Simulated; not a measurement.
# SiS (singlet): correlated methods under varied settings at distance Si1–S2 = 1.532 Å

What do other methods and options give for SiS (singlet) at this geometry, and how long do they take?

Method: the settings change from run to run; program: unnamed code, Gaussian basis.

19 further runs of the same task are left out: 2 for a known fault of the program, 14 that didn't finish, 3 set aside as unsound or not needed.

## Step 1: The system

The geometry derives from a PBE0/def2-TZVP stationary point (not a proven minimum). One bond is set to the value named and the two fragments are kept rigid.

2 atoms, charge 0, spin multiplicity 1.

Atoms are counted from 1 here; the program's logs count them from 0.

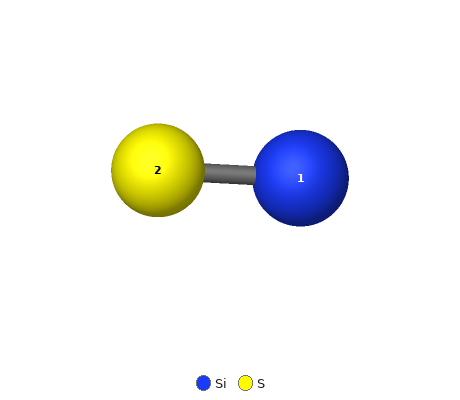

The geometry (silicon blue, sulfur yellow); atoms are numbered from 1 in the order of the file.

## Step 2: HF/def2-TZVP

Contents of in.yaml:

```yaml
crystal:
  periodic: [false, false, false]
  atoms:
    - {symbol: Si, position_ang: [0.000000, 0.000000, 0.000000]}
    - {symbol: S, position_ang: [0.000000, 0.000000, 1.532000]}
basis:
  gaussian: {orbitals: def2-TZVP}
magnetization: {spin_polarized: false}
hamiltonian: {xc: hf}
output: {orbitals: {seedname: orbitals}}
```

Command:

```sh
$ dft run in.yaml --threads 1 --pin off --events-out ev --progress --plain --max-ram 2393MiB
```

Log:

```text
Functional definition: HF
  name "HF"
  cite "Fock, Z. Phys. 61, 126 (1930) doi:10.1007/BF01340294"
  parent pbe
  exchange = exact_x
  correlation = 0
630 factors; their error is unknown
mean field evaluation 1: about -18674.9294 eV, gradient 1.6e1 eV
mean field evaluation 2: about -18675.4224 eV, gradient 5.6e0 eV
mean field evaluation 4: about -18675.4959 eV, gradient 2.7e-1 eV
mean field evaluation 8: about -18675.7522 eV, gradient 4.5e-2 eV
mean field -18675.75218457 eV, -686.3212339034 hartree, gradient 1.1e-5 eV, S^2 0.000000; 0 other end points of the search recorded, 0 dependent functions left out
reference -18675.75218457 eV, -686.3212339034 hartree; 15, 15 occupied and 59, 59 virtual orbitals, 630 factors
Total energy: -18675.75218457 eV, -686.3212339034 hartree
```

Run time: 0.33 s. Hardware: 1 thread of Arm Neoverse V1, shared host.

## Step 3: MP2 on UHF/6-31G

Contents of in.yaml:

```yaml
crystal:
  periodic: [false, false, false]
  atoms:
    - {symbol: Si, position_ang: [0.000000, 0.000000, 0.000000]}
    - {symbol: S, position_ang: [0.000000, 0.000000, 1.532000]}
basis:
  gaussian: {orbitals: 6-31G, fitting: {mean_field: def2-universal-jkfit}, point_charges: [{charge: 0.50, position_ang: [3.876, -0.072, 0.344]}]}
magnetization: {spin_polarized: true, initial_magnetization: 0}
correlation: {method: mp2, electrons: all}
output: {forces: true}
```

Launched as before.

Log:

```text
Functional definition: HF
  name "HF"
  cite "Fock, Z. Phys. 61, 126 (1930) doi:10.1007/BF01340294"
  parent pbe
  exchange = exact_x
  correlation = 0
256 factors; integrals over basis functions are off by at most 2.0e-4 eV
mean field evaluation 1: about -18670.1904 eV, gradient 8.4e0 eV
mean field evaluation 2: about -18670.5984 eV, gradient 4.7e0 eV
mean field evaluation 4: about -18670.7454 eV, gradient 7.7e-2 eV
mean field -18670.74554724 eV, -686.1372433751 hartree, gradient 1.9e-6 eV, S^2 0.000000; 0 other end points of the search recorded, 0 dependent functions left out
reference -18670.74554724 eV, -686.1372433751 hartree; 15, 15 occupied and 11, 11 virtual orbitals, 256 factors
second order -2.58282334 eV of doubles, -0.00000000 eV of singles
the calculation of the forces begins
Total energy: -18673.32837058 eV, -686.2321603823 hartree
Atom 0 at     0.000000     0.000000     0.000000 Å, force    -0.009368     0.000174   -40.171615 eV/Å
Atom 1 at     0.000000     0.000000     1.532000 Å, force    -0.011067     0.000206    40.174176 eV/Å
Dipole moment:    -0.122859     0.002282    -0.053508 e Å
```

It took 0.21 s on 1 thread of Arm Neoverse V1, shared host.

From the report: ⟨S²⟩ of the determinant 0.000 (pure singlet: 0.00).

## Step 4: CCSD on RHF/cc-pVDZ

Contents of in.yaml:

```yaml
crystal:
  periodic: [false, false, false]
  atoms:
    - {symbol: Si, position_ang: [0.000000, 0.000000, 0.000000]}
    - {symbol: S, position_ang: [0.000000, 0.000000, 1.532000]}
basis:
  gaussian: {orbitals: cc-pVDZ}
magnetization: {spin_polarized: false}
correlation: {method: ccsd, electrons: all, diis_vectors: 1}
output: {forces: true}
```

The command is unchanged.

Log:

```text
Functional definition: HF
  name "HF"
  cite "Fock, Z. Phys. 61, 126 (1930) doi:10.1007/BF01340294"
  parent pbe
  exchange = exact_x
  correlation = 0
377 factors; integrals over basis functions are off by at most 1.2e-3 eV
mean field evaluation 1: about -18674.3663 eV, gradient 1.2e1 eV
mean field evaluation 2: about -18674.3787 eV, gradient 1.2e1 eV
mean field evaluation 4: about -18674.8194 eV, gradient 9.2e-1 eV
mean field evaluation 8: about -18674.8237 eV, gradient 2.7e-4 eV
mean field evaluation 16: about -18674.8237 eV, gradient 1.1e-6 eV
mean field -18674.82368249 eV, -686.2871120814 hartree, gradient 1.1e-6 eV, S^2 0.000000; 0 other end points of the search recorded, 0 dependent functions left out
reference -18674.82368249 eV, -686.2871120814 hartree; 15, 15 occupied and 21, 21 virtual orbitals, 377 factors
second order -5.50033198 eV of doubles, -0.00000000 eV of singles
cycle   1  -5.88781028 eV  change   -3.9e-1 eV  update   6.2e-2
cycle   2  -6.07531873 eV  change   -1.9e-1 eV  update   2.1e-2
cycle   3  -6.08648737 eV  change   -1.1e-2 eV  update   6.6e-3
cycle   4  -6.08984050 eV  change   -3.4e-3 eV  update   1.8e-3
cycle   5  -6.08953496 eV  change    3.1e-4 eV  update   8.8e-4
cycle   6  -6.09028698 eV  change   -7.5e-4 eV  update   3.8e-4
cycle   7  -6.09039969 eV  change   -1.1e-4 eV  update   1.7e-4
cycle   8  -6.09050311 eV  change   -1.0e-4 eV  update   4.2e-5
cycle   9  -6.09050067 eV  change    2.4e-6 eV  update   2.1e-5
cycle  10  -6.09051574 eV  change   -1.5e-5 eV  update   1.0e-5
cycle  11  -6.09051812 eV  change   -2.4e-6 eV  update   4.7e-6
the calculation of the forces begins
Total energy: -18680.91420061 eV, -686.5109344940 hartree
Atom 0 at     0.000000     0.000000     0.000000 Å, force     0.000000     0.000000   -36.248147 eV/Å
Atom 1 at     0.000000     0.000000     1.532000 Å, force     0.000000     0.000000    36.248147 eV/Å
Dipole moment:    -0.000000    -0.000000    -0.016428 e Å
```

Run time: 1.2 s. Hardware: 1 thread of Arm Neoverse V1, shared host.

From the report: correlation -6.0905 eV; T1 0.007; largest double amplitude 0.07.

## Step 5: BCCD(T) on UHF/cc-pVDZ

Contents of in.yaml:

```yaml
crystal:
  periodic: [false, false, false]
  atoms:
    - {symbol: Si, position_ang: [0.000000, 0.000000, 0.000000]}
    - {symbol: S, position_ang: [0.000000, 0.000000, 1.532000]}
basis:
  gaussian: {orbitals: cc-pVDZ}
magnetization: {spin_polarized: true, initial_magnetization: 0}
hamiltonian: {pseudopotentials: {relativity: scalar}}
correlation: {method: bccd_t, electrons: valence}
scf: {lower_state_search: off}
output: {forces: true}
```

Launched as before.

Log:

```text
Functional definition: HF
  name "HF"
  cite "Fock, Z. Phys. 61, 126 (1930) doi:10.1007/BF01340294"
  parent pbe
  exchange = exact_x
  correlation = 0
these checks for a lower state are left out or cut short: starts, cluster_reference, orbital_swaps, neighbouring_geometries, increment
377 factors; integrals over basis functions are off by at most 1.2e-3 eV
mean field evaluation 1: about -18714.9487 eV, gradient 8.1e0 eV
mean field evaluation 2: about -18715.3114 eV, gradient 8.3e0 eV
mean field evaluation 4: about -18715.7782 eV, gradient 6.7e-1 eV
mean field evaluation 8: about -18715.7856 eV, gradient 1.8e-3 eV
mean field -18715.78563678 eV, -687.7924361366 hartree, gradient 2.1e-6 eV, S^2 0.000000; 0 other end points of the search recorded, 0 dependent functions left out
10 core orbitals not correlated: weight in the atoms' cores, before any rotation towards them, 1.000 or more for the frozen orbitals, at most 0.000 for the correlated occupied ones
reference -18715.78563678 eV, -687.7924361366 hartree; 5, 5 occupied and 21, 21 virtual orbitals, 377 factors
second order -5.13750113 eV of doubles, -0.00000000 eV of singles
cycle   1  -5.57283991 eV  change   -4.4e-1 eV  update   6.3e-2
cycle   2  -5.74390820 eV  change   -1.7e-1 eV  update   2.1e-2
cycle   3  -5.76140218 eV  change   -1.7e-2 eV  update   7.0e-3
cycle   4  -5.75988793 eV  change    1.5e-3 eV  update   1.9e-3
cycle   5  -5.75950467 eV  change    3.8e-4 eV  update   5.9e-4
cycle   6  -5.75936552 eV  change    1.4e-4 eV  update   1.5e-4
cycle   7  -5.75934664 eV  change    1.9e-5 eV  update   3.7e-5
cycle   8  -5.75935124 eV  change   -4.6e-6 eV  update   7.9e-6
cycle   9  -5.75935040 eV  change    8.4e-7 eV  update   2.0e-6
cycle  10  -5.75935006 eV  change    3.4e-7 eV  update   4.6e-7
perturbative correction -0.19767637 eV, -0.0072644727 hartree
the calculation of the forces begins
Total energy: -18721.74266321 eV, -688.0113528202 hartree
Relativity: scalar
Atom 0 at     0.000000     0.000000     0.000000 Å, force     0.000000     0.000000   -36.185537 eV/Å
Atom 1 at     0.000000     0.000000     1.532000 Å, force     0.000000    -0.000000    36.185537 eV/Å
Dipole moment:    -0.000000    -0.000000    -0.004432 e Å
Checks for a lower state left out: starts, cluster_reference, orbital_swaps, neighbouring_geometries, increment
```

Run time: 1.6 s. Hardware: 1 thread of Arm Neoverse V1, shared host.

From the report: ⟨S²⟩ of the determinant 0.000 (pure singlet: 0.00); correlation -5.9570 eV; largest double amplitude 0.07.

## Step 6: BCCD on RHF/def2-SVPD

Contents of in.yaml:

```yaml
crystal:
  periodic: [false, false, false]
  atoms:
    - {symbol: Si, position_ang: [0.000000, 0.000000, 0.000000]}
    - {symbol: S, position_ang: [0.000000, 0.000000, 1.532000]}
basis:
  gaussian: {orbitals: def2-SVPD}
magnetization: {spin_polarized: false}
correlation: {method: bccd, electrons: outside_noble_gas}
accuracy: high
```

Same command.

Log:

```text
Functional definition: HF
  name "HF"
  cite "Fock, Z. Phys. 61, 126 (1930) doi:10.1007/BF01340294"
  parent pbe
  exchange = exact_x
  correlation = 0
800 factors; integrals over basis functions are off by at most 3.5e-9 eV
mean field evaluation 1: about -18668.5850 eV, gradient 1.3e1 eV
mean field evaluation 2: about -18668.6101 eV, gradient 1.3e1 eV
mean field evaluation 4: about -18669.0963 eV, gradient 1.0e0 eV
mean field evaluation 8: about -18669.1019 eV, gradient 3.7e-4 eV
mean field evaluation 16: about -18669.0754 eV, gradient 1.5e-1 eV
mean field -18669.10186694 eV, -686.0768392384 hartree, gradient 3.3e-8 eV, S^2 0.000000; 0 other end points of the search recorded, 0 dependent functions left out
10 core orbitals not correlated: weight in the atoms' cores, before any rotation towards them, 1.000 or more for the frozen orbitals, at most 0.000 for the correlated occupied ones
reference -18669.10186694 eV, -686.0768392384 hartree; 5, 5 occupied and 36, 36 virtual orbitals, 800 factors
second order -5.42788680 eV of doubles, -0.00000000 eV of singles
cycle   1  -5.86497590 eV  change   -4.4e-1 eV  update   6.4e-2
cycle   2  -6.04544136 eV  change   -1.8e-1 eV  update   2.2e-2
cycle   3  -6.06337359 eV  change   -1.8e-2 eV  update   7.2e-3
cycle   4  -6.06119956 eV  change    2.2e-3 eV  update   2.0e-3
cycle   5  -6.06077091 eV  change    4.3e-4 eV  update   6.0e-4
cycle   6  -6.06067364 eV  change    9.7e-5 eV  update   1.6e-4
cycle   7  -6.06066046 eV  change    1.3e-5 eV  update   4.2e-5
cycle   8  -6.06066804 eV  change   -7.6e-6 eV  update   1.1e-5
cycle   9  -6.06066662 eV  change    1.4e-6 eV  update   3.0e-6
cycle  10  -6.06066563 eV  change    9.9e-7 eV  update   7.7e-7
cycle  11  -6.06066570 eV  change   -6.9e-8 eV  update   2.3e-7
cycle  12  -6.06066568 eV  change    1.7e-8 eV  update   8.3e-8
cycle  13  -6.06066571 eV  change   -2.4e-8 eV  update   4.6e-8
cycle  14  -6.06066572 eV  change   -1.1e-8 eV  update   2.5e-8
cycle  15  -6.06066573 eV  change   -6.5e-9 eV  update   1.7e-8
cycle  16  -6.06066596 eV  change   -2.4e-7 eV  update   8.7e-8
cycle  17  -6.06066600 eV  change   -3.3e-8 eV  update   2.4e-8
cycle  18  -6.06066601 eV  change   -1.3e-8 eV  update   7.3e-9
cycle  19  -6.06066601 eV  change   -2.4e-9 eV  update   2.6e-9
cycle  20  -6.06066601 eV  change  -6.8e-10 eV  update   1.0e-9
Total energy: -18675.16253295 eV, -686.2995646062 hartree
```

Wall time 1.2 s (1 thread of Arm Neoverse V1, shared host).

From the report: correlation -6.0607 eV; largest double amplitude 0.07.

## Step 7: CCSD(T)/6-31G

Contents of in.yaml:

```yaml
crystal:
  periodic: [false, false, false]
  atoms:
    - {symbol: Si, position_ang: [0.000000, 0.000000, 0.000000]}
    - {symbol: S, position_ang: [0.000000, 0.000000, 1.532000]}
basis:
  gaussian: {orbitals: 6-31G, point_charges: [{charge: -0.50, position_ang: [2.705, -0.767, 0.860]}]}
magnetization: {spin_polarized: true, initial_magnetization: 0}
hamiltonian: {xc: {name: PBE0}}
correlation: {method: ccsd_t, electrons: valence}
scf: {lower_state_search: off}
```

Launched as before.

Log:

```text
Functional definition: PBE0
  name "PBE0"
  cite "Adamo & Barone, J. Chem. Phys. 110, 6158 (1999) doi:10.1063/1.478522"
  cite "Perdew, Burke & Ernzerhof, Phys. Rev. Lett. 77, 3865 (1996) doi:10.1103/PhysRevLett.77.3865"
  parent pbe
  parameter a = 0.25
  parameter kappa = 0.804
  parameter beta = 0.06672455060314922
  exchange = (1 - a)*pbe_x(kappa = kappa, mu = beta*pi^2/3) + a*exact_x
  correlation = pbe_c(beta = beta)
these checks for a lower state are left out or cut short: stability, starts, cluster_reference, orbital_swaps, neighbouring_geometries, increment
283 factors; integrals over basis functions are off by at most 6.4e-5 eV
mean field evaluation 1: about -18696.4634 eV, gradient 1.2e1 eV
mean field evaluation 2: about -18696.4677 eV, gradient 1.1e1 eV
mean field evaluation 4: about -18697.3487 eV, gradient 1.2e0 eV
mean field evaluation 8: about -18697.3620 eV, gradient 2.7e-3 eV
mean field -18697.36198822 eV, -687.1153795400 hartree, gradient 4.8e-7 eV, S^2 0.000000; 0 other end points of the search recorded, 0 dependent functions left out
10 core orbitals not correlated: weight in the atoms' cores, before any rotation towards them, 1.000 or more for the frozen orbitals, at most 0.000 for the correlated occupied ones
reference -18670.88667264 eV, -686.1424296379 hartree; 5, 5 occupied and 11, 11 virtual orbitals, 283 factors
second order -2.48924762 eV of doubles, -0.09196450 eV of singles
cycle   1  -2.63824743 eV  change   -6.5e-2 eV  update   6.9e-2
cycle   2  -2.73958902 eV  change   -1.0e-1 eV  update   1.8e-2
cycle   3  -2.76688855 eV  change   -2.7e-2 eV  update   7.6e-3
cycle   4  -2.76766812 eV  change   -7.8e-4 eV  update   1.5e-3
cycle   5  -2.76750787 eV  change    1.6e-4 eV  update   3.5e-4
cycle   6  -2.76748318 eV  change    2.5e-5 eV  update   1.0e-4
cycle   7  -2.76747771 eV  change    5.5e-6 eV  update   2.8e-5
cycle   8  -2.76747450 eV  change    3.2e-6 eV  update   7.8e-6
perturbative correction -0.09740321 eV, -0.0035795018 hartree
Total energy: -18673.75155035 eV, -686.2477119519 hartree
Checks for a lower state left out: stability, starts, cluster_reference, orbital_swaps, neighbouring_geometries, increment
```

Wall time 0.51 s (1 thread of Arm Neoverse V1, shared host).

From the report: ⟨S²⟩ of the determinant 0.000 (pure singlet: 0.00); correlation -2.8649 eV; T1 0.013; largest double amplitude 0.06. The orbitals are Kohn-Sham ones, so correlation energy and T1 don't compare with those on Hartree-Fock orbitals.

## Step 8: BCCD(T) on RHF/cc-pVTZ

Contents of in.yaml:

```yaml
crystal:
  periodic: [false, false, false]
  atoms:
    - {symbol: Si, position_ang: [0.000000, 0.000000, 0.000000]}
    - {symbol: S, position_ang: [0.000000, 0.000000, 1.532000]}
basis:
  gaussian: {orbitals: cc-pVTZ}
magnetization: {spin_polarized: false}
correlation: {method: bccd_t, electrons: valence}
```

Same command.

Log:

```text
Functional definition: HF
  name "HF"
  cite "Fock, Z. Phys. 61, 126 (1930) doi:10.1007/BF01340294"
  parent pbe
  exchange = exact_x
  correlation = 0
403 factors; integrals over basis functions are off by at most 1.1e-3 eV
mean field evaluation 1: about -18675.3136 eV, gradient 1.4e1 eV
mean field evaluation 2: about -18675.3354 eV, gradient 1.4e1 eV
mean field evaluation 4: about -18675.8550 eV, gradient 1.1e0 eV
mean field evaluation 8: about -18675.8607 eV, gradient 5.2e-4 eV
mean field evaluation 16: about -18675.8607 eV, gradient 2.2e-6 eV
mean field -18675.86070923 eV, -686.3252221111 hartree, gradient 2.2e-6 eV, S^2 0.000000; 0 other end points of the search recorded, 0 dependent functions left out
10 core orbitals not correlated: weight in the atoms' cores, before any rotation towards them, 1.000 or more for the frozen orbitals, at most 0.000 for the correlated occupied ones
reference -18675.86070923 eV, -686.3252221111 hartree; 5, 5 occupied and 53, 53 virtual orbitals, 403 factors
second order -6.73636781 eV of doubles, -0.00000000 eV of singles
cycle   1  -7.17120075 eV  change   -4.3e-1 eV  update   6.3e-2
cycle   2  -7.37652409 eV  change   -2.1e-1 eV  update   2.1e-2
cycle   3  -7.39336425 eV  change   -1.7e-2 eV  update   7.2e-3
cycle   4  -7.38985115 eV  change    3.5e-3 eV  update   2.0e-3
cycle   5  -7.38936076 eV  change    4.9e-4 eV  update   6.7e-4
cycle   6  -7.38926971 eV  change    9.1e-5 eV  update   1.8e-4
cycle   7  -7.38924076 eV  change    2.9e-5 eV  update   4.6e-5
cycle   8  -7.38924742 eV  change   -6.7e-6 eV  update   1.4e-5
cycle   9  -7.38924592 eV  change    1.5e-6 eV  update   3.9e-6
perturbative correction -0.37777974 eV, -0.0138831495 hartree
Total energy: -18683.62773489 eV, -686.6106550394 hartree
```

Run time: 0.93 s. Hardware: 1 thread of Arm Neoverse V1, shared host.

From the report: correlation -7.7670 eV; largest double amplitude 0.07.

## Step 9: MRCISD+Q(8,4)/def2-SVP

Contents of in.yaml:

```yaml
crystal:
  periodic: [false, false, false]
  atoms:
    - {symbol: Si, position_ang: [0.000000, 0.000000, 0.000000]}
    - {symbol: S, position_ang: [0.000000, 0.000000, 1.532000]}
basis:
  gaussian: {orbitals: def2-SVP}
hamiltonian: {pseudopotentials: {relativity: scalar}}
correlation: {method: fic_mrcisd_q, electrons: outside_noble_gas, active_space: {window: {electrons: 8, orbitals: 4}}}
```

The command is unchanged.

Log:

```text
Functional definition: HF
  name "HF"
  cite "Fock, Z. Phys. 61, 126 (1930) doi:10.1007/BF01340294"
  parent pbe
  exchange = exact_x
  correlation = 0
324 factors; integrals over basis functions are off by at most 1.2e-3 eV
mean field evaluation 1: about -18709.7363 eV, gradient 1.1e1 eV
mean field evaluation 2: about -18709.7399 eV, gradient 1.1e1 eV
mean field evaluation 4: about -18710.1333 eV, gradient 9.1e-1 eV
mean field evaluation 8: about -18710.1372 eV, gradient 2.2e-6 eV
mean field -18710.13722014 eV, -687.5848606537 hartree, gradient 2.1e-6 eV, S^2 0.000000; 0 other end points of the search recorded, 0 dependent functions left out
reference -18710.13722014 eV, -687.5848606537 hartree; 15, 15 occupied and 21, 21 virtual orbitals, 324 factors
state -18710.13722014 eV, -687.5848606538 hartree
contracted CI cycle   1: correlation 0.00000000 eV, 0.0000000000 hartree, residual 1.80e1 eV
contracted CI cycle   2: correlation -5.20596593 eV, -0.1913157194 hartree, residual 2.62e0 eV
contracted CI cycle   3: correlation -5.36194896 eV, -0.1970479898 hartree, residual 6.98e-1 eV
contracted CI cycle   4: correlation -5.37279023 eV, -0.1974463993 hartree, residual 1.94e-1 eV
contracted CI cycle   5: correlation -5.37363151 eV, -0.1974773157 hartree, residual 5.61e-2 eV
contracted CI cycle   6: correlation -5.37370671 eV, -0.1974800793 hartree, residual 1.65e-2 eV
contracted CI cycle   7: correlation -5.37371300 eV, -0.1974803104 hartree, residual 5.00e-3 eV
contracted CI cycle   8: correlation -5.37371355 eV, -0.1974803304 hartree, residual 1.27e-3 eV
state -18710.13722014 eV, -687.5848606538 hartree; corrected -18716.08173625 eV, -687.8033175915 hartree
WARN: 4 active orbitals are nearly empty or full. The corrections depend on them more than the energy does, and are more stable in an active space without them
Total energy: -18716.08173625 eV, -687.8033175915 hartree
Relativity: scalar
```

Run time: 0.78 s. Hardware: 1 thread of Arm Neoverse V1, shared host.

From the report: 1 determinant; active occupations 2.00, 2.00, 2.00, 2.00. The report marks this result as in doubt.

## Step 10: CISD/def2-mTZVP

Contents of in.yaml:

```yaml
crystal:
  periodic: [false, false, false]
  atoms:
    - {symbol: Si, position_ang: [0.000000, 0.000000, 0.000000]}
    - {symbol: S, position_ang: [0.000000, 0.000000, 1.532000]}
basis:
  gaussian: {orbitals: def2-mTZVP}
correlation: {active_space: {ras: {orbitals: [5, 0, 29], electrons: 10, max_holes: 2, max_particles: 2}, fixed_orbitals: true}}
```

The command is unchanged.

Log:

```text
Functional definition: HF
  name "HF"
  cite "Fock, Z. Phys. 61, 126 (1930) doi:10.1007/BF01340294"
  parent pbe
  exchange = exact_x
  correlation = 0
375 factors; integrals over basis functions are off by at most 1.2e-3 eV
mean field evaluation 1: about -18674.6942 eV, gradient 1.4e1 eV
mean field evaluation 2: about -18674.6973 eV, gradient 1.4e1 eV
mean field evaluation 4: about -18675.1859 eV, gradient 1.0e0 eV
mean field evaluation 8: about -18675.1907 eV, gradient 1.0e-5 eV
mean field -18675.19065702 eV, -686.3005981465 hartree, gradient 2.5e-6 eV, S^2 0.000000; 0 other end points of the search recorded, 0 dependent functions left out
reference -18675.19065702 eV, -686.3005981465 hartree; 15, 15 occupied and 29, 29 virtual orbitals, 375 factors
state -18680.60947442 eV, -686.4997360131 hartree
Total energy: -18680.60947442 eV, -686.4997360131 hartree
```

Wall time 0.87 s (1 thread of Arm Neoverse V1, shared host).

From the report: 8,044 determinants.

## Step 11: All runs side by side

 † marks a result that the program doubts.

| level | correlated | functions | energy (eV) | time |
| --- | --- | --- | --- | --- |
| HF/def2-TZVP |  | 74 | -18675.7522 | 0.33 s |
| MP2 on UHF/6-31G (beside a point charge) | all | 26 | -18673.3284 | 0.21 s |
| CCSD on RHF/cc-pVDZ | all | 36 | -18680.9142 | 1.2 s |
| BCCD(T) on UHF/cc-pVDZ (relativity set) | valence | 36 | -18721.7427 | 1.6 s |
| BCCD on RHF/def2-SVPD | outside noble gas | 51 | -18675.1625 | 1.2 s |
| CCSD(T)/6-31G (beside a point charge, on PBE0 orbitals) | valence | 26 | -18673.7516 | 0.51 s |
| BCCD(T) on RHF/cc-pVTZ | valence | 68 | -18683.6277 | 0.93 s |
| MRCISD+Q(8,4)/def2-SVP (relativity set) † | outside noble gas | 36 | -18716.0817 | 0.78 s |
| CISD/def2-mTZVP | valence | 44 | -18680.6095 | 0.87 s |

## Step 12: Summary of results

| quantity | value |
| --- | --- |
| runs | 9 |
| quickest | MP2 on UHF/6-31G (beside a point charge), 0.21 s |
| slowest | BCCD(T) on UHF/cc-pVDZ (relativity set), 1.6 s |

In words: Total energies in different bases, with other cores or another treatment of relativity can't be set against each other. BCCD(T) on UHF/cc-pVDZ (relativity set) took 7 times as long as MP2 on UHF/6-31G (beside a point charge); the jobs differ in more than the method.
